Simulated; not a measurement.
# F on a TiAl(101) slab cut from the P4/mmm phase: a line through a two-coordinate scan

One line of a two-coordinate grid on F on a TiAl(101) slab cut from the P4/mmm phase (12 atoms of substrate and one adsorbate in a 2 × 1 cell): position of F13 along the second surface vector, from above Al11 is varied, at position of F13 along the first surface vector, from above Al11 = 0.167.

Program: an electronic-structure code. Level of theory: DFT PBE, scalar-relativistic, plane waves, PAW. These are calculated values, not measurements.

1 further run of the same task is left out (set aside as unsound or not needed).

## (1) The starting structure

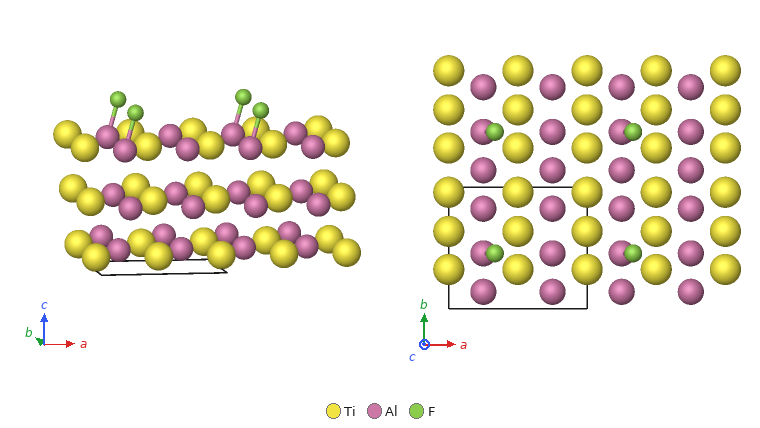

The starting structure, seen from the side (left, normal up) and from above (right) (titanium yellow, aluminium pink, fluorine green; 2×2 surface cells, with atoms on the cell's edges repeated; the outline under the slab is one cell, and the vacuum is left out).

Structure file:

```cif
data_structure
_symmetry_space_group_name_H-M 'P 1'
_symmetry_Int_Tables_number 1
_cell_length_a 5.6437
_cell_length_b 4.9580
_cell_length_c 20.1872
_cell_angle_alpha 90.000
_cell_angle_beta 90.000
_cell_angle_gamma 90.000
_cell_volume 564.87
loop_
_atom_site_label
_atom_site_type_symbol
_atom_site_fract_x
_atom_site_fract_y
_atom_site_fract_z
_atom_site_occupancy
Ti1 Ti 0.00000 0.32393 0.19815 1
Ti2 Ti 0.50000 0.32393 0.19815 1
Al1 Al 0.25000 0.82393 0.19815 1
Al2 Al 0.75000 0.82393 0.19815 1
Ti3 Ti 0.00000 0.63765 0.31235 1
Ti4 Ti 0.50000 0.63765 0.31235 1
Al3 Al 0.25000 0.14017 0.31133 1
Al4 Al 0.75000 0.14017 0.31133 1
Ti5 Ti 0.00000 0.95948 0.42257 1
Ti6 Ti 0.50000 0.95948 0.42257 1
Al5 Al 0.25000 0.45653 0.43033 1
Al6 Al 0.75000 0.45653 0.43033 1
F1 F 0.33333 0.45653 0.51334 1
```

This is the geometry of the first run shown, built on a cell relaxed beforehand with the same method.

## (2) The scan

Atoms count from 1 in the order of the input.

F is moved over the surface cell; relaxed at each place: the height of the adsorbate's atoms; substrate rigid; the origin of the map has the adsorbate above Al11.

First coordinate, position of F13 along the first surface vector, from above Al11: 6 values from 0.000 to 0.833, periodic. Second coordinate, position of F13 along the second surface vector, from above Al11: 6 values from 0.000 to 0.833, periodic.

Relaxed at each point: the height of the adsorbate's atoms; substrate rigid. Points are written as (first, second).

The two vectors of the plane (Å): (2.822, 0.000, 0.000); (0.000, 4.958, 0.000).

## (3) The run at (1/6, 0/6) of the map's two axes

The input, input.yaml:

```yaml
crystal:
  lattice:
    - [5.6437148484, 0.0, 0.0]
    - [0.0, 4.9580382204, 0.0]
    - [0.0, 0.0, 20.1871504474]
  atoms:
    - { symbol: Ti, position: [0.0, 0.32392942, 0.1981458458] }
    - { symbol: Ti, position: [0.5, 0.32392942, 0.1981458458] }
    - { symbol: Al, position: [0.25, 0.82392942, 0.1981458458] }
    - { symbol: Al, position: [0.75, 0.82392942, 0.1981458458] }
    - { symbol: Ti, position: [0.0, 0.6376472306, 0.3123548628] }
    - { symbol: Ti, position: [0.5, 0.6376472306, 0.3123548628] }
    - { symbol: Al, position: [0.25, 0.140167878, 0.3113266804] }
    - { symbol: Al, position: [0.75, 0.140167878, 0.3113266804] }
    - { symbol: Ti, position: [0.0, 0.9594831303, 0.4225709853] }
    - { symbol: Ti, position: [0.5, 0.9594831303, 0.4225709853] }
    - { symbol: Al, position: [0.25, 0.4565330473, 0.4303306933] }
    - { symbol: Al, position: [0.75, 0.4565330473, 0.4303306933] }
    - { symbol: F, position: [0.3333333333, 0.4565330473, 0.5133444825] }
basis:
  ecutwfc: 420
kpoints:
  mp_grid: { grid: [5, 6, 1] }
hamiltonian:
  xc: pbe
  pseudopotentials: { kind: paw, paw: { folder: soft_1 } }
scf:
  occupations: { method: gaussian, width: 0.1 }
output:
  forces: true
  eigenvalues: true
relax:
  adjacent_minimum: "off"
  f_tol: 0.025
  max_steps: 16
  constraints:
    - { sites: [0, 1, 2, 3, 4, 5, 6, 7, 8, 9, 10, 11] }
    - { sites: [12], fix: xy }
efield:
  axis: 3
  dipole_correction: true
  ramp_width: 0.04
```

The run is started by

```sh
$ dft run input.yaml --threads 4 --pin off --max-ram 12288MiB --backend cpu --events-out ev --progress --plain --runs-dir out
```

What it wrote:

```text
Warning: RAYON_NUM_THREADS=4 ignored (pool sized by the plan → 4); use --threads N
Engine: dft, x86_64-unknown-linux-gnu
Pseudopotentials: kind: paw
Pseudopotential: Ti, paw, valence charge 12, recommended cutoff 420 eV (normal), <dir>
Pseudopotential: Al, paw, valence charge 3, recommended cutoff 420 eV (normal), <dir>
Pseudopotential: F, paw, valence charge 7, recommended cutoff 420 eV (normal), <dir>
Functional definition: PBE
  parameter kappa = 0.804
  parameter beta = 0.06672455060314922
  exchange = pbe_x(kappa = kappa, mu = beta*pi^2/3)
  correlation = pbe_c(beta = beta)
Crystal: 13 atoms, lattice volume = 564.872 Å³
Basis set: ecut = 420 eV, 11073 PW (Γ), exchange–correlation on 80×72×270 points (8 copies of the dense FFT grid, shifted against one another)
Bands: 62, of which v1, the nominal top of the filled ones, is band 49 counted from 1 (48 counted from 0)
Symmetry: 1 space group operations
Space group: P1 (ITA 1), of the structure as read, at distance tolerance 8.3e-5 Å
k-points: 16 of 30 (time reversal used)
Non-local potential: Ti, projectors of the file, l = 0: 3, l = 1: 2, l = 2: 3, l = 3: 1
Non-local potential: Al, projectors of the file, l = 0: 2, l = 1: 2, l = 2: 1
Non-local potential: F, projectors of the file, l = 0: 2, l = 1: 2, l = 2: 1
PAW form: soft (Blöchl's): semilocal exchange-correlation on the pseudo side does not see the compensation charge
PAW one-centre angular grid: Ti, 590 points (default); XC on 64 Gauss nodes
PAW one-centre angular grid: Al, 110 points (default); XC on 64 Gauss nodes
PAW one-centre angular grid: F, 110 points (default); XC on 64 Gauss nodes
Initial density: superposition of atomic densities (neutral atoms: chi_scale 0, normalization atom)
Initial wavefunctions: pseudopotential atomic-orbital guess
Functional: x = pbe(κ = 0.804, μ = 0.2195149727645171), c = pbe(β = 0.06672455060314922)
SCF iter   1: F=—  HF=-19037.197208 eV  |F-HF|=—  |Δ(HF+E_count)|=         —  Δρ=4.30e-2  dr2=4.89e1  ethr=3.10e-3  p=-0.000 e·Å  D=-1.18e-6 V/Å  ΔV_dip=0.00 eV  dr2_dipole=5.91e-1  V_vac-E_F(+/−)=7.65/7.65 eV  ⟨swp⟩=8.8  Hψ=5056  notcnv=0
efield: sawtooth ramp at fractional position 0.8357 (placed from the atoms, in the widest stretch of the axis that holds none; the zero of the levels goes with the place), width 0.0400; the density the first Hamiltonian is built on has a dipole p = -0.000 e·Å; the dipole correction subtracts the counter field D = -1.18e-6 V/Å, which shifts the + side's vacuum level by +0.00 eV against the − side's; the planar-averaged density in the ramp window peaks in size at 9.6e-7 e/Å³
preconditioner: auto → LDOS  [metal: Δε(μ)=0.038 eV  Ē_g=4.319 eV  σ=0.100 eV  W_gap=0.21  n_scr=84 (ndim 8)  ℏωp=10.7 eV  f_vac=0.522  D(μ)=8.09/eV (n_scr^D=38)  β→1.0]
SCF iter   2: F=—  HF=-19034.183580 eV  |F-HF|=—  |Δ(HF+E_count)|=    3.01e0  Δρ=5.44e-2  dr2=5.47e1  ethr=3.10e-3  p=-0.122 e·Å  D=-3.90e-2 V/Å  ΔV_dip=0.79 eV  dr2_dipole=9.43e-3  V_vac-E_F(+/−)=4.53/3.75 eV  ⟨swp⟩=4.2  Hψ=2692  notcnv=0  defer=72
SCF iter   3: F=—  HF=-19031.060401 eV  |F-HF|=—  |Δ(HF+E_count)|=    3.12e0  Δρ=9.56e-3  dr2=2.28e0  ethr=3.10e-3  p=-0.083 e·Å  D=-2.66e-2 V/Å  ΔV_dip=0.54 eV  dr2_dipole=2.07e-2  V_vac-E_F(+/−)=5.82/5.29 eV  ⟨swp⟩=3.8  Hψ=2509  notcnv=0  defer=62
SCF iter   4: F=—  HF=-19030.914670 eV  |F-HF|=—  |Δ(HF+E_count)|=   1.46e-1  Δρ=3.72e-3  dr2=1.02e-1  ethr=2.35e-3  p=-0.145 e·Å  D=-4.65e-2 V/Å  ΔV_dip=0.94 eV  dr2_dipole=2.18e-3  V_vac-E_F(+/−)=5.34/4.40 eV  ⟨swp⟩=2.0  Hψ=1154  notcnv=0  defer=62
SCF iter   5: F=—  HF=-19030.918405 eV  |F-HF|=—  |Δ(HF+E_count)|=   3.74e-3  Δρ=2.17e-3  dr2=6.89e-2  ethr=1.05e-4  p=-0.153 e·Å  D=-4.92e-2 V/Å  ΔV_dip=0.99 eV  dr2_dipole=2.48e-4  V_vac-E_F(+/−)=5.18/4.19 eV  ⟨swp⟩=3.2  Hψ=2108  notcnv=0  defer=62
SCF iter   6: F=—  HF=-19030.919471 eV  |F-HF|=—  |Δ(HF+E_count)|=   1.07e-3  Δρ=9.36e-4  dr2=1.28e-2  ethr=7.10e-5  p=-0.147 e·Å  D=-4.71e-2 V/Å  ΔV_dip=0.95 eV  dr2_dipole=2.26e-5  V_vac-E_F(+/−)=5.15/4.20 eV  ⟨swp⟩=1.2  Hψ=935  notcnv=0  defer=62
SCF iter   7: F=—  HF=-19030.920305 eV  |F-HF|=—  |Δ(HF+E_count)|=   8.34e-4  Δρ=1.90e-4  dr2=2.79e-4  ethr=1.32e-5  p=-0.145 e·Å  D=-4.65e-2 V/Å  ΔV_dip=0.94 eV  dr2_dipole=2.61e-5  V_vac-E_F(+/−)=5.14/4.20 eV  ⟨swp⟩=2.1  Hψ=1288  notcnv=0  defer=62
SCF iter   8: F=—  HF=-19030.920535 eV  |F-HF|=—  |Δ(HF+E_count)|=   2.30e-4  Δρ=9.71e-5  dr2=7.71e-5  ethr=2.87e-7  p=-0.145 e·Å  D=-4.63e-2 V/Å  ΔV_dip=0.94 eV  dr2_dipole=1.10e-6  V_vac-E_F(+/−)=5.14/4.20 eV  ⟨swp⟩=2.4  Hψ=1591  notcnv=0  defer=62
SCF iter   9: F=-19030.920572 eV  HF=-19030.920570 eV  |F-HF|=2.72e-6  |Δ(HF+E_count)|=   3.50e-5  Δρ=3.58e-5  dr2=1.01e-5  ethr=1.61e-8  p=-0.144 e·Å  D=-4.63e-2 V/Å  ΔV_dip=0.93 eV  dr2_dipole=4.44e-7  V_vac-E_F(+/−)=5.13/4.20 eV  ⟨swp⟩=16.2  Hψ=5609  notcnv=0
SCF 1 converged in 9 iterations: F = -19030.920572 eV  dr2 = 1.01e-5
relax step   1: F+E_penalty+E_count = -19030.92057248 eV  Δ(F+E_penalty+E_count) = +0.000e0 eV  max|allowed force component| = 1.236e-1 eV/Å  Δτ_max = 0.0000 Å  (9 SCF iters, dr2 threshold 1.56e-5 eV, accepted)
Initial density: handed on by an earlier stage of this run
Initial wavefunctions: those handed on with the density
iter 1 solved again at ethr=4.43e-8 eV; its pass at ethr=3.10e-3 eV (dr2=4.30e-5 eV) is discarded
SCF iter   1: F=—  HF=-19030.920839 eV  |F-HF|=—  |Δ(HF+E_count)|=         —  Δρ=7.28e-5  dr2=4.34e-5  ethr=4.43e-8  p=-0.144 e·Å  D=-4.63e-2 V/Å  ΔV_dip=0.93 eV  dr2_dipole=1.40e-5  V_vac-E_F(+/−)=5.13/4.20 eV  ⟨swp⟩=2.0  Hψ=2659  notcnv=0
efield: sawtooth ramp at fractional position 0.8357 (handed on by an earlier solve), width 0.0400; the density the first Hamiltonian is built on has a dipole p = -0.144 e·Å; the dipole correction subtracts the counter field D = -4.63e-2 V/Å, which shifts the + side's vacuum level by +0.93 eV against the − side's; the planar-averaged density in the ramp window peaks in size at 2.2e-6 e/Å³
preconditioner: auto → LDOS  [metal: Δε(μ)=0.033 eV  Ē_g=3.829 eV  σ=0.100 eV  W_gap=0.18  n_scr=84 (ndim 8)  ℏωp=10.7 eV  f_vac=0.546  D(μ)=13.67/eV (n_scr^D=84)  β→1.0]
SCF iter   2: F=—  HF=-19030.920835 eV  |F-HF|=—  |Δ(HF+E_count)|=   4.04e-6  Δρ=3.98e-5  dr2=1.19e-5  ethr=4.43e-8  p=-0.146 e·Å  D=-4.67e-2 V/Å  ΔV_dip=0.94 eV  dr2_dipole=2.06e-6  V_vac-E_F(+/−)=5.14/4.20 eV  ⟨swp⟩=2.0  Hψ=1318  notcnv=0
SCF iter   3: F=—  HF=-19030.920836 eV  |F-HF|=—  |Δ(HF+E_count)|=   6.88e-7  Δρ=1.57e-5  dr2=2.25e-6  ethr=1.22e-8  p=-0.145 e·Å  D=-4.66e-2 V/Å  ΔV_dip=0.94 eV  dr2_dipole=3.43e-8  V_vac-E_F(+/−)=5.14/4.20 eV  ⟨swp⟩=2.1  Hψ=1318  notcnv=0
SCF iter   4: F=-19030.920837 eV  HF=-19030.920836 eV  |F-HF|=6.98e-7  |Δ(HF+E_count)|=   3.99e-7  Δρ=6.10e-6  dr2=1.97e-7  ethr=9.85e-10  p=-0.145 e·Å  D=-4.66e-2 V/Å  ΔV_dip=0.94 eV  dr2_dipole=1.48e-8  V_vac-E_F(+/−)=5.14/4.20 eV  ⟨swp⟩=7.8  Hψ=3829  notcnv=0
SCF 2 converged in 4 iterations: F = -19030.920837 eV  dr2 = 1.97e-7
relax step   2: F+E_penalty+E_count = -19030.92083677 eV  Δ(F+E_penalty+E_count) = -2.643e-4 eV  max|allowed force component| = 8.373e-2 eV/Å  Δτ_max = 0.0025 Å  (4 SCF iters, dr2 threshold 9.55e-7 eV, accepted)
SCF iter   1: F=—  HF=-19030.921094 eV  |F-HF|=—  |Δ(HF+E_count)|=         —  Δρ=1.36e-4  dr2=1.53e-4  ethr=1.99e-6  p=-0.145 e·Å  D=-4.66e-2 V/Å  ΔV_dip=0.94 eV  dr2_dipole=4.01e-5  V_vac-E_F(+/−)=5.14/4.20 eV  ⟨swp⟩=2.0  Hψ=1658  notcnv=0
efield: sawtooth ramp at fractional position 0.8357 (handed on by an earlier solve), width 0.0400; the density the first Hamiltonian is built on has a dipole p = -0.145 e·Å; the dipole correction subtracts the counter field D = -4.66e-2 V/Å, which shifts the + side's vacuum level by +0.94 eV against the − side's; the planar-averaged density in the ramp window peaks in size at 2.3e-6 e/Å³
preconditioner: auto → LDOS  [metal: Δε(μ)=0.032 eV  Ē_g=3.825 eV  σ=0.100 eV  W_gap=0.18  n_scr=84 (ndim 8)  ℏωp=10.7 eV  f_vac=0.546  D(μ)=13.68/eV (n_scr^D=84)  β→1.0]
SCF iter   2: F=—  HF=-19030.921055 eV  |F-HF|=—  |Δ(HF+E_count)|=   3.87e-5  Δρ=6.24e-5  dr2=2.94e-5  ethr=1.57e-7  p=-0.148 e·Å  D=-4.74e-2 V/Å  ΔV_dip=0.96 eV  dr2_dipole=4.78e-6  V_vac-E_F(+/−)=5.16/4.20 eV  ⟨swp⟩=3.0  Hψ=1609  notcnv=0
SCF iter   3: F=—  HF=-19030.921055 eV  |F-HF|=—  |Δ(HF+E_count)|=   3.58e-7  Δρ=1.57e-5  dr2=2.72e-6  ethr=3.03e-8  p=-0.148 e·Å  D=-4.73e-2 V/Å  ΔV_dip=0.95 eV  dr2_dipole=1.24e-7  V_vac-E_F(+/−)=5.15/4.20 eV  ⟨swp⟩=2.4  Hψ=1340  notcnv=0
SCF iter   4: F=—  HF=-19030.921055 eV  |F-HF|=—  |Δ(HF+E_count)|=   6.50e-8  Δρ=6.75e-6  dr2=4.01e-7  ethr=2.80e-9  p=-0.148 e·Å  D=-4.73e-2 V/Å  ΔV_dip=0.96 eV  dr2_dipole=1.71e-8  V_vac-E_F(+/−)=5.16/4.20 eV  ⟨swp⟩=2.3  Hψ=1346  notcnv=0
SCF iter   5: F=-19030.921055 eV  HF=-19030.921055 eV  |F-HF|=3.81e-8  |Δ(HF+E_count)|=   2.81e-7  Δρ=3.12e-6  dr2=9.14e-8  ethr=1.03e-10  p=-0.148 e·Å  D=-4.73e-2 V/Å  ΔV_dip=0.96 eV  dr2_dipole=5.39e-9  V_vac-E_F(+/−)=5.16/4.20 eV  ⟨swp⟩=9.4  Hψ=4074  notcnv=0
SCF 3 converged in 5 iterations: F = -19030.921055 eV  dr2 = 9.14e-8
relax step   3: F+E_penalty+E_count = -19030.92105489 eV  Δ(F+E_penalty+E_count) = -2.181e-4 eV  max|allowed force component| = 3.391e-4 eV/Å  Δτ_max = 0.0052 Å  (5 SCF iters, accepted)
SCF converged after 5 iterations
Free energy (F): -19030.921055 eV
Harris-Foulkes:  -19030.921055 eV  (|F-HF|=3.81e-8)
Internal energy: -19030.852763 eV  (E = F + TS)
E sigma→0 (E₀):  -19030.886909 eV
Entropy (-TS):   -0.068292 eV (-5.253 meV/atom)
Fermi energy:    0.948253 eV
Dipole field:    D = -0.047274 V/Å  (p = -0.147575 e·Å, saw-weighted, corrected)
Work function:   Φ+ = 5.1548 eV   Φ− = 4.2005 eV
Levels:          The Fermi level and band energies are counted from a zero that moves with the ramp; work functions are not
--- Per-component energies (eV) ---
  E_band       = -1955.180300
  E_kinetic    = 2015.060665
  E_local      = -49143.181517  (includes V_loc(G=0)·N_el)
  E_nonlocal   = 516.533759
  E_hartree    = 23468.482796
  E_xc         = -994.944303
  E_vxc        = -1139.356601  (∫ρ·V_xc dr)
  E_paw        = -9276.359895  (= ΣΔE_a)
  E_vpaw       = -1138.443912  (= ΣTr[D̂ρ^β])
  E_aug_tail   = 0.000198  (compensation charges beyond the density's cutoff)
  E_efield     = 0.003488  (sawtooth field / dipole correction)
  E_vefield    = -2.740237  (∫n·V_field dr)
  E_ewald      = 14383.552046
  E_smearing   = -0.068292  (= −TS)
  E_closure    = 0.000000  (closes the sum)
  Σ components = -19030.921055   (vs F -19030.921055, Δ=0.00e0)
--- Forces (eV/Å), atoms counted from 1 ---
  atom   1  Ti    -0.00576157     0.01117332     0.30167544
  atom   2  Ti     0.01320783    -0.01673019     0.26018176
  atom   3  Al     0.00511478     0.01643018    -0.28227592
  atom   4  Al    -0.00177552     0.00351359    -0.30151707
  atom   5  Ti     0.13195237    -0.02714367     0.03934339
  atom   6  Ti    -0.06153974    -0.11581486     0.33498921
  atom   7  Al     0.00125753     0.01382725     0.02199576
  atom   8  Al     0.03282485     0.00357091     0.00512113
  atom   9  Ti    -0.53017589     0.05408849    -0.24972326
  atom  10  Ti     0.38824607     0.02530016     0.05374472
  atom  11  Al    -0.17703342    -0.01063265     0.05618900
  atom  12  Al     0.27165631    -0.05018710    -0.24017703
  atom  13  F     -0.06798505     0.09259690     0.00033914
  max |Σ_I F_I| component: 1.14e-4 eV/Å
--- Band table (eV; the first three rows and the last of 16) ---
  k-point 0: bands = ["-55.9256", "-55.9035", "-55.8690", "-55.8080", "-55.5243", "-55.4663", "-32.3766", "-32.3476", "-32.3177", "-32.2617", "-32.2538", "-32.2459", "-32.2258", "-32.1899", "-32.1555", "-32.0979", "-31.9695", "-31.9370", "-31.8799", "-31.8045", "-31.7843", "-31.6841", "-31.6359", "-31.5048", "-22.6062", "-7.4967", "-6.1320", "-4.9593", "-4.1980", "-3.9903", "-3.8501", "-3.2643", "-2.8951", "-2.2758", "-1.4910", "-1.3673", "-1.2241", "-1.1915", "-1.0225", "-0.7913", "-0.6914", "-0.6269", "-0.5324", "-0.0118", "0.1620", "0.3810", "0.5494", "0.6715", "0.9756", "1.0765", "1.1963", "1.3153", "1.8274", "1.9775", "2.1937", "2.4465", "2.5753", "2.6397", "2.7988", "2.8992", "2.9517", "3.0548"]
  k-point 1: bands = ["-55.9255", "-55.9035", "-55.8690", "-55.8080", "-55.5243", "-55.4663", "-32.3770", "-32.3475", "-32.3178", "-32.2616", "-32.2538", "-32.2460", "-32.2263", "-32.1903", "-32.1558", "-32.0982", "-31.9695", "-31.9369", "-31.8797", "-31.8045", "-31.7843", "-31.6841", "-31.6359", "-31.5048", "-22.6059", "-7.3368", "-6.0342", "-4.9346", "-4.1920", "-4.0366", "-3.8243", "-3.3237", "-2.7416", "-2.3511", "-2.2154", "-1.5870", "-1.4518", "-1.3543", "-0.8582", "-0.6699", "-0.5034", "-0.3136", "-0.2367", "0.1389", "0.2451", "0.3860", "0.5344", "0.6529", "0.8903", "0.9605", "1.1866", "1.5287", "1.7225", "1.8795", "2.1089", "2.3764", "2.4724", "2.5045", "2.7872", "2.7977", "2.9756", "3.0731"]
  k-point 2: bands = ["-55.9255", "-55.9034", "-55.8689", "-55.8079", "-55.5243", "-55.4663", "-32.3778", "-32.3473", "-32.3180", "-32.2613", "-32.2537", "-32.2463", "-32.2273", "-32.1911", "-32.1565", "-32.0988", "-31.9695", "-31.9366", "-31.8794", "-31.8045", "-31.7843", "-31.6840", "-31.6358", "-31.5049", "-22.6054", "-6.9013", "-5.8717", "-4.9391", "-4.2781", "-4.0959", "-3.8443", "-3.4394", "-2.8972", "-2.3649", "-2.3169", "-2.1227", "-1.8071", "-1.1949", "-0.8847", "-0.5959", "-0.4209", "-0.2596", "0.1516", "0.2610", "0.3374", "0.5159", "0.6402", "0.7045", "0.8930", "1.0644", "1.3740", "1.4988", "1.5608", "1.7634", "1.9569", "2.0300", "2.1009", "2.1591", "2.5929", "2.7689", "2.8008", "2.8842"]
  k-point 15: bands = ["-55.9065", "-55.8952", "-55.8882", "-55.8164", "-55.5050", "-55.4857", "-32.3611", "-32.3412", "-32.3313", "-32.2564", "-32.2194", "-32.1841", "-32.1667", "-32.1096", "-32.1063", "-32.0902", "-31.9652", "-31.9438", "-31.9174", "-31.8995", "-31.8121", "-31.6695", "-31.6672", "-31.6512", "-22.6057", "-6.6160", "-5.8024", "-5.5121", "-4.8908", "-4.2839", "-4.0096", "-3.7735", "-3.2268", "-2.5701", "-1.6501", "-1.1914", "-1.0517", "-0.7798", "-0.3680", "-0.2938", "-0.1640", "0.0204", "0.1353", "0.3668", "0.4536", "0.6781", "0.7581", "0.8445", "1.0496", "1.0945", "1.2055", "1.3680", "1.5727", "1.7164", "1.8117", "1.9925", "2.0891", "2.4847", "2.5367", "2.5620", "2.6760", "2.7651"]
--- Relaxed structure (3 steps of the walk, 3 accepted, 0 SCFs on fresh bases) ---
  F+E_penalty+E_count = -19030.92105489 eV   max|allowed force component| = 3.391e-4 eV/Å
  atoms:
    - { symbol: Ti, position: [0.0, 0.32392941999999997, 0.19814584579999997] }
    - { symbol: Ti, position: [0.49999999999999994, 0.32392941999999997, 0.19814584579999997] }
    - { symbol: Al, position: [0.24999999999999997, 0.8239294199999999, 0.19814584579999997] }
    - { symbol: Al, position: [0.7499999999999999, 0.8239294199999999, 0.19814584579999997] }
    - { symbol: Ti, position: [0.0, 0.6376472305999998, 0.31235486279999997] }
    - { symbol: Ti, position: [0.49999999999999994, 0.6376472305999998, 0.31235486279999997] }
    - { symbol: Al, position: [0.24999999999999997, 0.140167878, 0.3113266804] }
    - { symbol: Al, position: [0.7499999999999999, 0.140167878, 0.3113266804] }
    - { symbol: Ti, position: [0.0, 0.9594831302999999, 0.4225709852999999] }
    - { symbol: Ti, position: [0.49999999999999994, 0.9594831302999999, 0.4225709852999999] }
    - { symbol: Al, position: [0.24999999999999997, 0.45653304729999994, 0.4303306932999999] }
    - { symbol: Al, position: [0.7499999999999999, 0.45653304729999994, 0.4303306932999999] }
    - { symbol: F, position: [0.3333333333, 0.45653304729999994, 0.513724335814944] }
```

Wall time 21 s (4 threads of Intel Xeon 6975P-C (Granite Rapids), shared host); peak memory 1.3 GiB.

Relaxation path:

| step | energy from step 1 (eV/cell) | largest force component (eV/Å) |
| --- | --- | --- |
| 1 | 0.0000 | 0.1236 |
| 2 | -0.0003 | 0.0837 |
| 3 | -0.0005 | 0.0003 |

Step 1 is the start.

A dipole layer in the vacuum cancels the field that periodic copies would set up if the slab's two faces differ.

Atoms 1, 2, 3, 4, 5, 6, 7, 8, 9, 10, 11, 12 (counted from 1; the input counts from 0) are held at their places.

Read from this run: work function 5.15 eV (top face), 4.20 eV (bottom face); dipole along +c -0.148 e·Å per cell.

[end of part 1 of 4]
